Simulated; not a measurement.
# Single-point calculation, with input and output: CH5BF2S

System: CH5BF2S.
Method: RKS PBE0-D4/def2-TZVPP.

The geometry is the product side of a reaction. The reaction was set up to form B1–S6 and C2–H5 and to break B1–C2 and H5–S6 (atoms counted from 1 in the order of the input); sticks are drawn by distance alone. The geometry comes from this level: PBE0-D4/def2-TZVP.

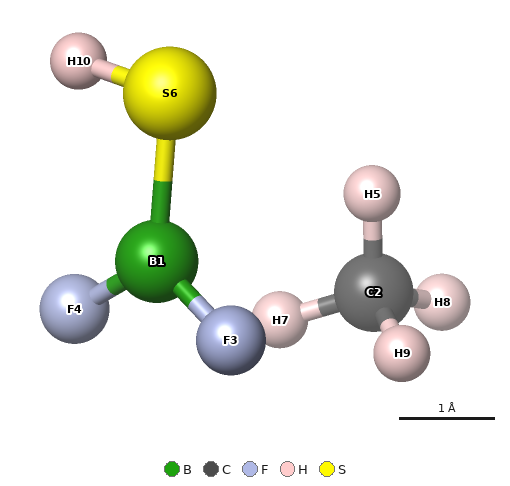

Fig. 1: The structure (ball-and-stick view, seen at a tilt; atoms are numbered from 1 in the order of the input).

### Input
```yaml
crystal:
  periodic: [false, false, false]
  atoms:
    - {symbol: B, position_ang: [-1.511344, 0.365346, 0.688175]}
    - {symbol: C, position_ang: [1.328682, -0.210644, -1.169476]}
    - {symbol: F, position_ang: [-2.162618, 0.051926, -0.413859]}
    - {symbol: F, position_ang: [-1.046131, 1.593500, 0.811511]}
    - {symbol: H, position_ang: [1.289481, -0.923346, -0.345525]}
    - {symbol: S, position_ang: [-1.304774, -0.882707, 1.969725]}
    - {symbol: H, position_ang: [1.346879, 0.805611, -0.775615]}
    - {symbol: H, position_ang: [2.230084, -0.385806, -1.755863]}
    - {symbol: H, position_ang: [0.453562, -0.340001, -1.806153]}
    - {symbol: H, position_ang: [-0.624019, -0.073879, 2.797079]}
basis:
  gaussian: {orbitals: def2-TZVPP}
hamiltonian: {xc: pbe0, dispersion: d4}
output: {orbitals: {seedname: orbitals}}
```

Launched with:
```bash
dft run in.yaml --threads 4 --pin off --events-out ev --progress --plain --max-ram 9574MiB
```

### The program's output
```
Functional definition: PBE0
  name "PBE0"
  cite "Adamo & Barone, J. Chem. Phys. 110, 6158 (1999) doi:10.1063/1.478522"
  cite "Perdew, Burke & Ernzerhof, Phys. Rev. Lett. 77, 3865 (1996) doi:10.1103/PhysRevLett.77.3865"
  parent pbe
  parameter a = 0.25
  parameter kappa = 0.804
  parameter beta = 0.06672455060314922
  exchange = (1 - a)*pbe_x(kappa = kappa, mu = beta*pi^2/3) + a*exact_x
  correlation = pbe_c(beta = beta)
1271 factors; their error is unknown
mean field evaluation 1: about -18053.9338 eV, gradient 5.8e1 eV
mean field evaluation 2: about -18051.9021 eV, gradient 6.8e1 eV
mean field evaluation 4: about -18060.3159 eV, gradient 2.1e0 eV
mean field evaluation 8: about -18060.3503 eV, gradient 4.7e-2 eV
mean field evaluation 16: about -18060.3503 eV, gradient 3.1e-5 eV
mean field -18060.35028729 eV, -663.7056313130 hartree, gradient 3.1e-5 eV, S^2 0.000000; 0 other end points of the search recorded, 0 dependent functions left out
reference -18060.35031939 eV, -663.7056324924 hartree; 25, 25 occupied and 211, 211 virtual orbitals, 1271 factors
Total energy: -18060.48110824 eV, -663.7104388939 hartree
```

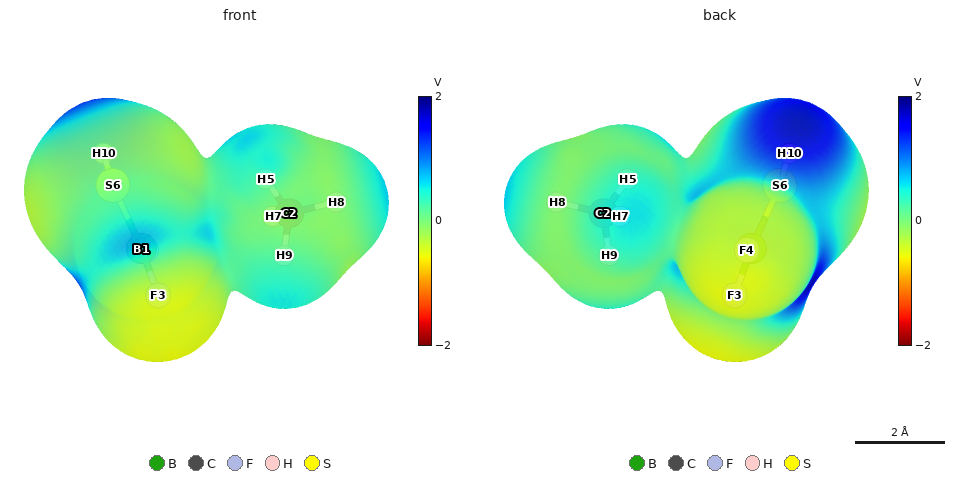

Fig. 2: The molecular electrostatic potential painted on the density surface at 0.002 e/bohr³, seen face on and from behind; red is negative and blue positive.

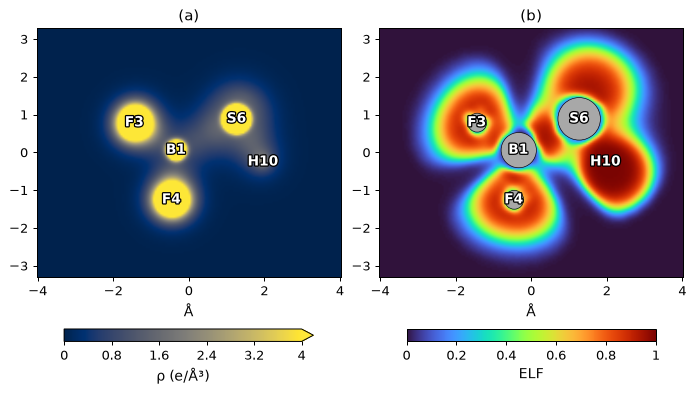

Fig. 3: (a) electron density; (b) electron localisation function on the plane of atoms F3, B1 and F4. Grey discs, where drawn, cover atomic cores. The section cuts through B, F, S and H sites. S–H (1.34 Å): ρ at the midpoint is about 1.5 e/Å³; the ELF climbs to about 1 towards the hydrogen, as it does in any bond to H.

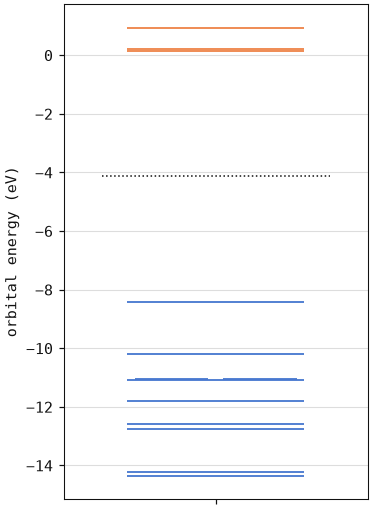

Fig. 4: Orbital energies near the frontier; the dotted line parts filled from empty levels, and levels within 0.02 eV of each other stand side by side. Highest filled −8.41 eV, lowest empty 0.15 eV, 8.56 eV apart.

### Results in brief

| quantity | value |
| --- | --- |
| outcome | converged |
| total energy | −18060.4811 eV |
| mean-field energy | −18060.3503 eV |
| dispersion energy | −0.1308 eV |
| SCF solution under orbital rotations | stable |
| HOMO | −8.41 eV |
| LUMO | 0.15 eV |
| hardware | 4 threads of Arm Neoverse N1, 23 GiB of memory available, shared host |
| wall time | 3.6 s (CPU time 13 s) |
| peak memory | 0.51 GiB |
